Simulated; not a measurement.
# BaTiO3 (R3m): the volume at zero pressure, part 4 of 4

Where does the pressure of BaTiO3 (R3m) vanish?

DFT r²SCAN, scalar-relativistic, plane waves, PAW.

## (5) Volume adjusted, run 4

The input, input.yaml:

```yaml
crystal:
  lattice:
    - [2.8392699071, 1.6392532452, 2.3328263773]
    - [-2.8392699071, 1.6392532452, 2.3328263773]
    - [0.0, -3.2785064904, 2.3328263773]
  atoms:
    - { symbol: Ba, position: [-0.0037083465, -0.0037083465, -0.0037083465] }
    - { symbol: Ti, position: [0.4824752504, 0.4824752504, 0.4824752504] }
    - { symbol: O, position: [0.510076123, 0.510076123, 0.0202808501] }
    - { symbol: O, position: [0.0202808501, 0.510076123, 0.510076123] }
    - { symbol: O, position: [0.510076123, 0.0202808501, 0.510076123] }
basis:
  ecutwfc: 500
  ecutrho_ratio: 4
kpoints:
  mp_grid: { grid: [6, 6, 6] }
hamiltonian:
  xc: r2scan
scf:
  occupations: { method: gaussian, width: 0.05 }
output:
  forces: true
  stress: true
  eigenvalues: true
relax:
  f_tol: 0.01
  max_steps: 40
  cell: { stress_tol: 0.1, fix: [volume] }
```

Run with:

```
$ dft run input.yaml --threads 2 --pin off --max-ram 5120MiB --backend cpu --events-out ev --progress --plain --runs-dir out
```

Log:

```text
Warning: RAYON_NUM_THREADS=2 ignored (pool sized by the plan → 2); use --threads N
Engine: dft, aarch64-unknown-linux-gnu
Pseudopotentials: kind: paw
Pseudopotential: Ba, paw, valence charge 10, recommended cutoff 500 eV (meta_gga), Ba.paw
Pseudopotential: Ti, paw, valence charge 12, recommended cutoff 500 eV (meta_gga), Ti.paw
Pseudopotential: O, paw, valence charge 6, recommended cutoff 500 eV (meta_gga), O.paw
Functional definition: r2SCAN
  parameter k0 = 0.174
  parameter k1 = 0.065
  parameter a1 = 4.9479
  exchange = r2scan_x(k0 = k0, k1 = k1, a1 = a1)
  correlation = r2scan_c
Crystal: 5 atoms, lattice volume = 65.146 Å³
Basis set: ecut = 500 eV, 1671 PW (Γ), exchange–correlation on 120×120×120 points (64 copies of the dense FFT grid, shifted against one another)
Bands: 25, of which v1, the nominal top of the filled ones, is band 20 counted from 1 (19 counted from 0)
Symmetry: 6 space group operations
Space group: R3m (ITA 160), of the structure as read, at distance tolerance 4.0e-5 Å
k-points: 32 of 216 (time reversal used)
Non-local potential: Ba, projectors of the file, l = 0: 3, l = 1: 2, l = 2: 2, l = 3: 2
Non-local potential: Ti, projectors of the file, l = 0: 3, l = 1: 2, l = 2: 3, l = 3: 1
Non-local potential: O, projectors of the file, l = 0: 2, l = 1: 2, l = 2: 1
PAW form: soft (Blöchl's): semilocal exchange-correlation on the pseudo side does not see the compensation charge
PAW frozen core: Ba, regenerated for the run's functional (the file was generated under x = pbe(κ = 0.804, μ = 0.2195149727645171), c = pbe(β = 0.06672455060314922))
PAW frozen core: Ti, regenerated for the run's functional (the file was generated under x = pbe(κ = 0.804, μ = 0.2195149727645171), c = pbe(β = 0.06672455060314922))
PAW frozen core: O, regenerated for the run's functional (the file was generated under x = pbe(κ = 0.804, μ = 0.2195149727645171), c = pbe(β = 0.06672455060314922))
PAW one-centre angular grid: Ba, 302 points (default); XC on 160 Gauss nodes
PAW one-centre angular grid: Ti, 590 points (default); XC on 160 Gauss nodes
PAW one-centre angular grid: O, 302 points (default); XC on 160 Gauss nodes
Initial density: superposition of atomic densities (neutral atoms: chi_scale 0, normalization atom), corrected by the library's trained network
Initial wavefunctions: pseudopotential atomic-orbital guess
Functional: x = r2scan, c = r2scan; τ floored in thin density (d = 2e-4 eV/Å³)
SCF iter   1: F=—  HF=-10183.738938 eV  |F-HF|=—  |Δ(HF+E_count)|=         —  Δρ=2.07e-2  dr2=3.53e-1  dr2_τ=2.46e-1  ethr=1.77e-3  ⟨swp⟩=6.2  Hψ=4047  notcnv=0
preconditioner: auto → Resta (q_TF=auto, 2.515 Å⁻¹)  ε∞=4.9  [insulator: Δε(μ)=3.385 eV  Ē_g=13.207 eV  σ=0.050 eV  W_gap=1.00  n_scr=18 (ndim 8)  ℏωp=26.0 eV  f_vac=0.000  D(μ)=0.00/eV (n_scr^D=0)  ε∞_Penn≈4.9]
SCF iter   2: F=—  HF=-10183.844409 eV  |F-HF|=—  |Δ(HF+E_count)|=   1.05e-1  Δρ=1.09e-2  dr2=4.79e-2  dr2_τ=1.94e-2  ethr=8.82e-4  ⟨swp⟩=3.5  Hψ=1795  notcnv=0  defer=32
SCF iter   3: F=—  HF=-10183.837875 eV  |F-HF|=—  |Δ(HF+E_count)|=   6.53e-3  Δρ=3.55e-3  dr2=5.55e-3  dr2_τ=4.18e-4  ethr=1.20e-4  ⟨swp⟩=2.0  Hψ=1184  notcnv=0  defer=32
SCF iter   4: F=—  HF=-10183.837137 eV  |F-HF|=—  |Δ(HF+E_count)|=   7.38e-4  Δρ=1.48e-3  dr2=9.89e-4  dr2_τ=1.57e-4  ethr=1.39e-5  ⟨swp⟩=2.0  Hψ=1408  notcnv=0  defer=32
SCF iter   5: F=—  HF=-10183.837000 eV  |F-HF|=—  |Δ(HF+E_count)|=   1.37e-4  Δρ=3.27e-4  dr2=5.20e-5  dr2_τ=4.35e-6  ethr=2.47e-6  ⟨swp⟩=2.8  Hψ=1241  notcnv=0  defer=32
SCF iter   6: F=—  HF=-10183.837004 eV  |F-HF|=—  |Δ(HF+E_count)|=   4.14e-6  Δρ=8.33e-5  dr2=5.38e-6  dr2_τ=3.19e-7  ethr=1.30e-7  ⟨swp⟩=2.2  Hψ=1156  notcnv=0  defer=32
SCF iter   7: F=-10183.837003 eV  HF=-10183.837003 eV  |F-HF|=1.83e-8  |Δ(HF+E_count)|=   5.48e-7  Δρ=6.89e-6  dr2=1.70e-8  dr2_τ=5.74e-9  ethr=2.50e-10  ⟨swp⟩=8.5  Hψ=4261  notcnv=0
SCF 1 converged in 7 iterations: F = -10183.837003 eV  dr2 = 1.70e-8
relax step   1: F+E_penalty+E_count = -10183.83700346 eV  Δ(F+E_penalty+E_count) = +0.000e0 eV  max|allowed force component| = 7.646e-2 eV/Å  Δτ_max = 0.0000 Å  P = +0.383 GPa  Ω = 65.146 Å³  fix = [volume]  reactions: volume +0.383 GPa  (7 SCF iters, dr2 threshold 1.00e-7 eV, accepted)
Basis set: ecut = 500 eV, 1659 PW (Γ), exchange–correlation on 120×120×120 points (64 copies of the dense FFT grid, shifted against one another)
Initial density: handed on by an earlier stage of this run
Initial wavefunctions: those handed on with the density
iter 1 solved again at ethr=2.72e-7 eV; its pass at ethr=3.10e-3 eV (dr2=1.09e-4 eV) is discarded
SCF iter   1: F=—  HF=-10183.836916 eV  |F-HF|=—  |Δ(HF+E_count)|=         —  Δρ=3.54e-4  dr2=1.10e-4  dr2_τ=6.19e-4  ethr=2.72e-7  ⟨swp⟩=2.1  Hψ=3785  notcnv=0
preconditioner: auto → Resta (q_TF=auto, 2.515 Å⁻¹)  ε∞=5.1  [insulator: Δε(μ)=2.924 eV  Ē_g=12.819 eV  σ=0.050 eV  W_gap=1.00  n_scr=18 (ndim 8)  ℏωp=26.0 eV  f_vac=0.000  D(μ)=0.00/eV (n_scr^D=0)  ε∞_Penn≈5.1]
SCF iter   2: F=—  HF=-10183.837085 eV  |F-HF|=—  |Δ(HF+E_count)|=   1.69e-4  Δρ=1.92e-4  dr2=3.36e-5  dr2_τ=1.54e-6  ethr=2.72e-7  ⟨swp⟩=2.0  Hψ=1288  notcnv=0
SCF iter   3: F=—  HF=-10183.837079 eV  |F-HF|=—  |Δ(HF+E_count)|=   5.38e-6  Δρ=1.51e-4  dr2=1.50e-5  dr2_τ=1.66e-6  ethr=8.41e-8  ⟨swp⟩=2.0  Hψ=1183  notcnv=0
SCF iter   4: F=—  HF=-10183.837077 eV  |F-HF|=—  |Δ(HF+E_count)|=   2.11e-6  Δρ=3.25e-5  dr2=5.75e-7  dr2_τ=7.84e-8  ethr=3.74e-8  ⟨swp⟩=3.0  Hψ=1470  notcnv=0
SCF iter   5: F=-10183.837078 eV  HF=-10183.837078 eV  |F-HF|=2.56e-8  |Δ(HF+E_count)|=   3.92e-7  Δρ=9.19e-6  dr2=3.00e-8  dr2_τ=4.69e-9  ethr=9.13e-10  ⟨swp⟩=5.0  Hψ=3600  notcnv=0
SCF 2 converged in 5 iterations: F = -10183.837078 eV  dr2 = 3.00e-8
relax step   2: F+E_penalty+E_count = -10183.83707768 eV  Δ(F+E_penalty+E_count) = -7.422e-5 eV  max|allowed force component| = 9.686e-2 eV/Å  Δτ_max = 0.0051 Å  P = +0.290 GPa  Ω = 65.146 Å³  energy of the carried Pulay correction = +2.707e-16 eV  fix = [volume]  reactions: volume +0.290 GPa  (5 SCF iters, dr2 threshold 3.65e-7 eV, accepted)
iter 1 solved again at ethr=1.54e-7 eV; its pass at ethr=3.10e-3 eV (dr2=6.17e-5 eV) is discarded
SCF iter   1: F=—  HF=-10183.837178 eV  |F-HF|=—  |Δ(HF+E_count)|=         —  Δρ=2.65e-4  dr2=6.24e-5  dr2_τ=2.40e-4  ethr=1.54e-7  ⟨swp⟩=2.3  Hψ=3571  notcnv=0
preconditioner: auto → Resta (q_TF=auto, 2.515 Å⁻¹)  ε∞=5.1  [insulator: Δε(μ)=2.915 eV  Ē_g=12.814 eV  σ=0.050 eV  W_gap=1.00  n_scr=18 (ndim 8)  ℏωp=26.0 eV  f_vac=0.000  D(μ)=0.00/eV (n_scr^D=0)  ε∞_Penn≈5.1]
SCF iter   2: F=—  HF=-10183.837280 eV  |F-HF|=—  |Δ(HF+E_count)|=   1.02e-4  Δρ=1.49e-4  dr2=1.57e-5  dr2_τ=1.51e-6  ethr=1.54e-7  ⟨swp⟩=2.1  Hψ=1328  notcnv=0
SCF iter   3: F=—  HF=-10183.837277 eV  |F-HF|=—  |Δ(HF+E_count)|=   2.83e-6  Δρ=7.62e-5  dr2=5.08e-6  dr2_τ=4.89e-7  ethr=3.91e-8  ⟨swp⟩=2.1  Hψ=1109  notcnv=0
SCF iter   4: F=-10183.837276 eV  HF=-10183.837276 eV  |F-HF|=2.01e-8  |Δ(HF+E_count)|=   1.11e-6  Δρ=1.66e-5  dr2=2.10e-7  dr2_τ=1.66e-8  ethr=1.25e-9  ⟨swp⟩=3.0  Hψ=3258  notcnv=0
SCF 3 converged in 4 iterations: F = -10183.837276 eV  dr2 = 2.10e-7
relax step   3: F+E_penalty+E_count = -10183.83727571 eV  Δ(F+E_penalty+E_count) = -1.980e-4 eV  max|allowed force component| = 6.958e-2 eV/Å  Δτ_max = 0.0021 Å  P = +0.237 GPa  Ω = 65.146 Å³  energy of the carried Pulay correction = +6.533e-17 eV  fix = [volume]  reactions: volume +0.237 GPa  (4 SCF iters, dr2 threshold 5.00e-7 eV, accepted)
iter 1 solved again at ethr=7.02e-7 eV; its pass at ethr=3.10e-3 eV (dr2=2.81e-4 eV) is discarded
SCF iter   1: F=—  HF=-10183.837128 eV  |F-HF|=—  |Δ(HF+E_count)|=         —  Δρ=6.14e-4  dr2=2.86e-4  dr2_τ=1.21e-3  ethr=7.02e-7  ⟨swp⟩=1.0  Hψ=3368  notcnv=0
preconditioner: auto → Resta (q_TF=auto, 2.515 Å⁻¹)  ε∞=5.1  [insulator: Δε(μ)=2.891 eV  Ē_g=12.802 eV  σ=0.050 eV  W_gap=1.00  n_scr=18 (ndim 8)  ℏωp=26.0 eV  f_vac=0.000  D(μ)=0.00/eV (n_scr^D=0)  ε∞_Penn≈5.1]
SCF iter   2: F=—  HF=-10183.837504 eV  |F-HF|=—  |Δ(HF+E_count)|=   3.76e-4  Δρ=3.43e-4  dr2=6.55e-5  dr2_τ=9.49e-6  ethr=7.02e-7  ⟨swp⟩=2.0  Hψ=1271  notcnv=0
SCF iter   3: F=—  HF=-10183.837493 eV  |F-HF|=—  |Δ(HF+E_count)|=   1.07e-5  Δρ=1.54e-4  dr2=1.63e-5  dr2_τ=1.74e-6  ethr=1.64e-7  ⟨swp⟩=2.0  Hψ=1096  notcnv=0
SCF iter   4: F=—  HF=-10183.837491 eV  |F-HF|=—  |Δ(HF+E_count)|=   2.55e-6  Δρ=6.03e-5  dr2=2.64e-6  dr2_τ=1.15e-7  ethr=4.08e-8  ⟨swp⟩=2.0  Hψ=1169  notcnv=0
SCF iter   5: F=-10183.837490 eV  HF=-10183.837490 eV  |F-HF|=4.32e-8  |Δ(HF+E_count)|=   3.88e-7  Δρ=1.55e-5  dr2=1.67e-7  dr2_τ=6.81e-9  ethr=7.57e-10  ⟨swp⟩=3.0  Hψ=3222  notcnv=0
SCF 4 converged in 5 iterations: F = -10183.837490 eV  dr2 = 1.67e-7
relax step   4: F+E_penalty+E_count = -10183.83749026 eV  Δ(F+E_penalty+E_count) = -2.146e-4 eV  max|allowed force component| = 1.599e-2 eV/Å  Δτ_max = 0.0038 Å  P = +0.063 GPa  Ω = 65.146 Å³  energy of the carried Pulay correction = +8.400e-17 eV  fix = [volume]  reactions: volume +0.063 GPa  (5 SCF iters, dr2 threshold 3.03e-7 eV, accepted)
iter 1 solved again at ethr=8.59e-8 eV; its pass at ethr=3.10e-3 eV (dr2=3.44e-5 eV) is discarded
SCF iter   1: F=—  HF=-10183.837456 eV  |F-HF|=—  |Δ(HF+E_count)|=         —  Δρ=2.48e-4  dr2=3.57e-5  dr2_τ=2.94e-4  ethr=8.59e-8  ⟨swp⟩=2.6  Hψ=3895  notcnv=0
preconditioner: auto → Resta (q_TF=auto, 2.515 Å⁻¹)  ε∞=5.1  [insulator: Δε(μ)=2.872 eV  Ē_g=12.789 eV  σ=0.050 eV  W_gap=1.00  n_scr=18 (ndim 8)  ℏωp=26.0 eV  f_vac=0.000  D(μ)=0.00/eV (n_scr^D=0)  ε∞_Penn≈5.1]
SCF iter   2: F=—  HF=-10183.837530 eV  |F-HF|=—  |Δ(HF+E_count)|=   7.37e-5  Δρ=1.37e-4  dr2=9.45e-6  dr2_τ=1.35e-6  ethr=8.59e-8  ⟨swp⟩=2.0  Hψ=1407  notcnv=0
SCF iter   3: F=—  HF=-10183.837526 eV  |F-HF|=—  |Δ(HF+E_count)|=   3.69e-6  Δρ=6.89e-5  dr2=2.58e-6  dr2_τ=3.25e-7  ethr=2.36e-8  ⟨swp⟩=2.0  Hψ=1082  notcnv=0
SCF iter   4: F=—  HF=-10183.837526 eV  |F-HF|=—  |Δ(HF+E_count)|=   2.22e-7  Δρ=1.87e-5  dr2=1.81e-7  dr2_τ=1.90e-8  ethr=6.46e-9  ⟨swp⟩=2.1  Hψ=1269  notcnv=0
SCF iter   5: F=-10183.837526 eV  HF=-10183.837526 eV  |F-HF|=5.58e-9  |Δ(HF+E_count)|=   6.50e-8  Δρ=5.67e-6  dr2=1.36e-8  dr2_τ=1.03e-9  ethr=4.00e-11  ⟨swp⟩=3.0  Hψ=3479  notcnv=0
SCF 5 converged in 5 iterations: F = -10183.837526 eV  dr2 = 1.36e-8
relax step   5: F+E_penalty+E_count = -10183.83752594 eV  Δ(F+E_penalty+E_count) = -3.568e-5 eV  max|allowed force component| = 3.339e-3 eV/Å  Δτ_max = 0.0015 Å  P = -0.004 GPa  Ω = 65.146 Å³  energy of the carried Pulay correction = +7.933e-16 eV  fix = [volume]  reactions: volume -0.004 GPa  (5 SCF iters, dr2 threshold 1.60e-8 eV, accepted)
Initial wavefunctions: pseudopotential atomic-orbital guess (no wavefunctions were taken with the density)
iter 1 solved again at ethr=3.04e-8 eV; its pass at ethr=3.10e-3 eV (dr2=1.21e-5 eV) is discarded
SCF iter   1: F=—  HF=-10183.837534 eV  |F-HF|=—  |Δ(HF+E_count)|=         —  Δρ=6.56e-6  dr2=1.44e-8  dr2_τ=3.87e-9  ethr=3.04e-8  ⟨swp⟩=3.0  Hψ=6295  notcnv=0
preconditioner: auto → Resta (q_TF=auto, 2.515 Å⁻¹)  ε∞=5.1  [insulator: Δε(μ)=2.869 eV  Ē_g=12.786 eV  σ=0.050 eV  W_gap=1.00  n_scr=18 (ndim 8)  ℏωp=26.0 eV  f_vac=0.000  D(μ)=0.00/eV (n_scr^D=0)  ε∞_Penn≈5.1]
SCF iter   2: F=—  HF=-10183.837523 eV  |F-HF|=—  |Δ(HF+E_count)|=   1.12e-5  Δρ=3.88e-6  dr2=5.82e-9  dr2_τ=6.18e-10  ethr=3.60e-11  ⟨swp⟩=2.0  Hψ=1228  notcnv=0
SCF iter   3: F=—  HF=-10183.837523 eV  |F-HF|=—  |Δ(HF+E_count)|=   4.34e-9  Δρ=1.81e-6  dr2=2.22e-9  dr2_τ=2.45e-10  ethr=1.45e-11  ⟨swp⟩=2.1  Hψ=1207  notcnv=0
SCF iter   4: F=-10183.837523 eV  HF=-10183.837523 eV  |F-HF|=1.82e-11  |Δ(HF+E_count)|=  3.00e-10  Δρ=4.49e-7  dr2=9.06e-11  dr2_τ=1.24e-11  ethr=1.00e-12  ⟨swp⟩=3.6  Hψ=3554  notcnv=0
SCF 6 converged in 4 iterations: F = -10183.837523 eV  dr2 = 9.06e-11
relax step   6: F+E_penalty+E_count = -10183.83752272 eV  Δ(F+E_penalty+E_count) = +3.229e-6 eV  max|allowed force component| = 3.291e-3 eV/Å  Δτ_max = 0.0000 Å  P = -0.005 GPa  Ω = 65.146 Å³  fix = [volume]  reactions: volume -0.005 GPa  stress off target by 4.12e-2 GPa on what of the cell is left free  SCF on the basis re-selected at this cell (its energy is not comparable with the rows above)  (4 SCF iters)
basis re-selected at this cell: Δ(F+E_penalty+E_count) = +3.229e-6 eV, ΔP = -0.001 GPa vs the last step (what re-selecting the basis moved, of the pressure what is left beyond the Pulay correction that the steps carried, after the strain that the cell walked since its last selection, with what the two solves' SCF thresholds leave and, on support functions, any second-order correction that the steps lacked; it is no measure of the basis error at this ecutwfc). This SCF's stress stands 4.12e-2 GPa from its target on what of the cell is left free (relax.cell.stress_tol is 1.00e-1 GPa) and its largest allowed force component is 3.29e-3 eV/Å (relax.f_tol is 1.00e-2 eV/Å): within both
SCF converged after 4 iterations
Free energy (F): -10183.837523 eV
Harris-Foulkes:  -10183.837523 eV  (|F-HF|=1.82e-11)
Internal energy: -10183.837523 eV  (E = F + TS)
E sigma→0 (E₀):  -10183.837523 eV
Fermi energy:    11.137950 eV
--- Per-component energies (eV) ---
  E_band       = -181.845603
  E_kinetic    = 974.149450
  E_local      = -2139.748479  (includes V_loc(G=0)·N_el)
  E_nonlocal   = 199.853314
  E_hartree    = 836.362873
  E_xc         = -475.243552
  E_vxc        = -604.267539  (∫ρ·V_xc dr)
  E_paw        = -6785.310103  (= ΣΔE_a)
  E_vpaw       = -321.426502  (= ΣTr[D̂ρ^β])
  E_aug_tail   = 0.003183  (compensation charges beyond the density's cutoff)
  E_vtau       = 36.865076  (kinetic-family band-sum trace: ∫τ·v_τ [+ j·A + Jᵃ·Aᵃ] dr)
  E_ewald      = -2793.625346
  E_core_change = -0.278864  (= ΣΔE_core)
  E_smearing   = -0.000000  (= −TS)
  E_closure    = -0.000000  (closes the sum)
  Σ components = -10183.837523   (vs F -10183.837523, Δ=0.00e0)
--- Forces (eV/Å), atoms counted from 1 ---
  atom   1  Ba     0.00000000     0.00000000     0.00329977
  atom   2  Ti     0.00000000     0.00000000     0.00097858
  atom   3  O     -0.00000000    -0.00121796    -0.00141167
  atom   4  O      0.00105478     0.00060898    -0.00141167
  atom   5  O     -0.00105478     0.00060898    -0.00141167
  max |Σ_I F_I| component: 4.33e-5 eV/Å
--- Stress (GPa, compression-positive) ---
       -0.025502      -0.000000      -0.000000
       -0.000000      -0.025502       0.000000
       -0.000000       0.000000       0.036300
  P = ⅓ Tr σ = -0.0049 GPa (-0.049 kbar)
--- Band table (eV; the first three rows and the last of 32) ---
  k-point 0: bands = ["-48.7869", "-23.9802", "-23.9802", "-23.9771", "-15.6205", "-8.0099", "-7.3858", "-7.3858", "-0.3912", "-0.3898", "-0.3898", "7.4726", "7.4726", "7.4798", "8.3446", "8.3446", "8.6182", "9.1572", "9.2785", "9.2785", "12.5729", "12.5729", "12.7278", "14.5779", "14.5779"]
  k-point 1: bands = ["-48.7867", "-23.9928", "-23.9797", "-23.9775", "-15.5908", "-8.0267", "-7.3785", "-7.3580", "-0.3519", "-0.3513", "-0.2993", "7.0243", "7.4037", "7.4207", "8.1037", "8.1254", "8.4639", "8.7634", "9.1655", "9.2146", "12.6096", "12.9059", "12.9381", "14.5743", "15.1953"]
  k-point 2: bands = ["-48.7862", "-24.0193", "-23.9787", "-23.9766", "-15.5301", "-8.1373", "-7.3638", "-7.2108", "-0.2735", "-0.2688", "-0.1196", "6.1934", "7.1911", "7.2098", "7.7959", "7.8084", "8.1692", "8.2968", "8.8867", "8.9541", "12.6822", "13.5088", "13.6295", "14.5595", "15.9766"]
  k-point 31: bands = ["-48.7843", "-24.0280", "-24.0280", "-24.0244", "-15.3582", "-7.1878", "-7.1722", "-7.1722", "-1.0686", "-1.0686", "-1.0583", "5.3876", "6.0347", "6.0347", "7.3543", "7.3543", "7.4066", "9.6806", "9.6806", "9.7036", "14.3771", "14.5554", "14.5554", "16.9614", "16.9614"]
--- Relaxed structure (5 steps of the walk, 5 accepted, 1 SCFs on fresh bases) ---
  F+E_penalty+E_count = -10183.83752272 eV   max|allowed force component| = 3.291e-3 eV/Å   (the final SCF, on the basis selected at the relaxed cell)
  cell:  # Å, volume = 65.1458 Å³
    - [2.840319901617943, 1.6398594597837708, 2.331101922186974]
    - [-2.840319901617943, 1.6398594597837708, 2.331101922186974]
    - [-1.105558677806273e-19, -3.2797189195675416, 2.331101922186974]
  atoms:
    - { symbol: Ba, position: [-0.003277532563533334, -0.003277532563533334, -0.003277532563533334] }
    - { symbol: Ti, position: [0.48331238909036345, 0.48331238909036345, 0.48331238909036345] }
    - { symbol: O, position: [0.5098611304809328, 0.5098611304809328, 0.019442882511304493] }
    - { symbol: O, position: [0.019442882511304493, 0.5098611304809328, 0.5098611304809328] }
    - { symbol: O, position: [0.5098611304809328, 0.019442882511304493, 0.5098611304809328] }
```

Wall time 32 s (2 threads of Arm Neoverse V2, shared host); peak memory 0.47 GiB.

The steps of the relaxation:

```csv
step,energy from step 1 (meV/atom),largest force component (eV/Å),pressure (GPa),volume (Å³/atom)
1,0.0,0.076,0.38,13.029
2,0.0,0.097,0.29,13.029
3,-0.1,0.070,0.24,13.029
4,-0.1,0.016,0.06,13.029
5,-0.1,0.003,0.00,13.029
6,-0.1,0.003,0.00,13.029
```

Step 1 is the start. Step 6 repeats the geometry before it on a plane-wave basis chosen anew for the final cell, which leaves the energy as it was. The run keeps the 6 symmetry operations that it found, so it can't reach a distortion that breaks them.

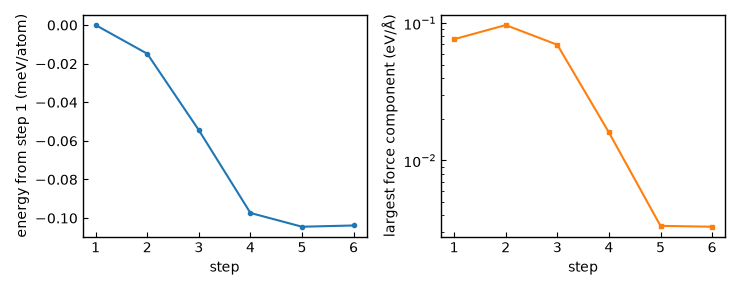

Energy (left) and largest force (right) by step.

In short: volume 13.029 Å³/atom, pressure 0.00 GPa, mesh gap 2.87 eV.

## (6) The runs together

```csv
run,functional,volume (Å³/atom),pressure (GPa),energy from the first of its functional (meV/atom),k mesh
1,PBE,13.344,0.25,0.0,6×6×6
2,r2SCAN,13.344,-2.59,0.0,6×6×6
3,r2SCAN,13.114,-0.73,-2.4,6×6×6
4,r2SCAN,13.029,0.00,-2.6,6×6×6
```

The functional changes along the chain: a cheaper one finds the volume first.

## (7) What came out

This closing draws on all 4 parts. Changes of volume or cell count from the first structure of part 1.

```
         quantity                                                                       value
           volume                                                              13.029 Å³/atom
         pressure                                                                    0.00 GPa
conventional cell  a = 5.681 Å, b = 5.681 Å, c = 6.993 Å, α = 90.00°, β = 90.00°, γ = 120.00°
  gap on the mesh                                                                     2.87 eV
```

What this shows: The volume went from 12.84 to 13.03 Å³/atom (+1.5 %), where 0.00 GPa is left.

The gaps are Kohn-Sham values of a semilocal functional, not quasiparticle or optical gaps. Such gaps usually fall short of the measured ones.
